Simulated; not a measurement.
# Infrared lines of CsH

CsH, cubic, space group Fm3̄m (No. 225), with a = 6.095 Å. Zone-centre modes computed with LDA from force constants that density-functional perturbation theory gave on 2 × 2 × 2 wavevectors (a plane-wave cutoff of 844 eV and 6 × 6 × 6 k-points). Each line is drawn with a width of 12 cm⁻¹, chosen for the plot; the lines are those of transverse modes, and the longitudinal ones of polar modes lie higher.

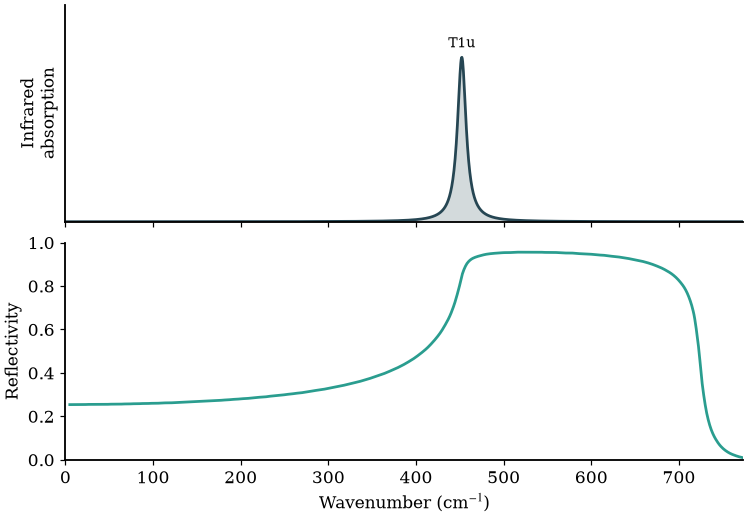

With two atoms in the primitive cell there are 3 optical modes. The two transverse ones lie at 452.2 cm⁻¹; the longitudinal one is lifted by its electric field. The vibrations raise the dielectric constant from 3.59 (electrons alone) to 9.20. By the Lyddane–Sachs–Teller relation the longitudinal partner of the single infrared mode then lies at 724 cm⁻¹. More than 80 % of the light is reflected from about 450 to 705 cm⁻¹: the reststrahlen band. The reflectivity treats each mode as an oscillator whose damping is assumed to be 2 % of its frequency.

The run (DFPT phonons, LDA, CsH, 2 atoms, k-mesh 6×6×6, cutoff 843.6 eV, q-mesh 2×2×2) took 32 s on 2 threads of Arm Neoverse V2, shared host.
